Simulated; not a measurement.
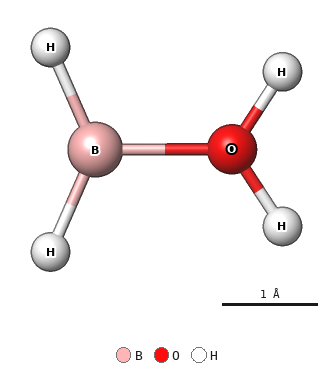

**Figure 1.** The structure (ball-and-stick view, seen on its broad side). Bond lengths as drawn: B–H 1.18 Å, B–O 1.44 Å and H–O 0.97 Å.

**Run report: BH$_{4}$O (charge +1), single-point calculation**

The run: single-point calculation of BH$_{4}$O, charge +1. Method and program: RKS PBE-D4/def2-TZVPP.

The geometry is a minimum found at another level. The geometry comes from this level: PBE0-D4/def2-TZVP.

**Input**
```yaml
crystal:
  periodic: [false, false, false]
  atoms:
    - {symbol: B, position_ang: [-0.048578, -0.717248, -0.176795]}
    - {symbol: O, position_ang: [0.045959, 0.678542, 0.167255]}
    - {symbol: H, position_ang: [0.990629, -1.209824, -0.436462]}
    - {symbol: H, position_ang: [-1.149603, -1.137427, -0.142115]}
    - {symbol: H, position_ang: [-0.728405, 1.220353, 0.405357]}
    - {symbol: H, position_ang: [0.890008, 1.165604, 0.182750]}
basis:
  gaussian: {orbitals: def2-TZVPP}
total_charge: 1
hamiltonian: {xc: pbe, dispersion: d4}
```

Hardware: 2 threads of Arm Neoverse V2, 95 GiB of memory available, shared host.

Command:
```bash
dft run in.yaml --threads 2 --pin off --events-out ev --progress --plain --max-ram 4352MiB
```

**What the program printed**
```
Functional definition: PBE
  name "PBE"
  cite "Perdew, Burke & Ernzerhof, Phys. Rev. Lett. 77, 3865 (1996) doi:10.1103/PhysRevLett.77.3865"
  parent pbe
  parameter kappa = 0.804
  parameter beta = 0.06672455060314922
  exchange = pbe_x(kappa = kappa, mu = beta*pi^2/3)
  correlation = pbe_c(beta = beta)
556 factors; their error is unknown
mean field evaluation 1: about -2764.0551 eV, gradient 9.6e1 eV
mean field evaluation 2: about -2724.5219 eV, gradient 1.6e2 eV
mean field evaluation 4: about -2777.8444 eV, gradient 7.5e0 eV
mean field evaluation 8: about -2778.0001 eV, gradient 2.2e-2 eV
mean field -2777.99083979 eV, -102.0892803725 hartree, gradient 9.0e-5 eV, S^2 0.000000; 0 other end points of the search recorded, 0 dependent functions left out
reference -2777.99087290 eV, -102.0892815894 hartree; 8, 8 occupied and 110, 110 virtual orbitals, 556 factors
Total energy: -2778.02086816 eV, -102.0903838947 hartree
```

**Key numbers**

| quantity | value |
| --- | --- |
| outcome | converged |
| total energy | −2778.0209 eV |
| mean-field energy | −2777.9909 eV |
| dispersion energy | −0.0300 eV |
| SCF solution under orbital rotations | stable |
| wall time | 0.6 s (CPU time 1.1 s) |
| peak memory | 0.1 GiB |
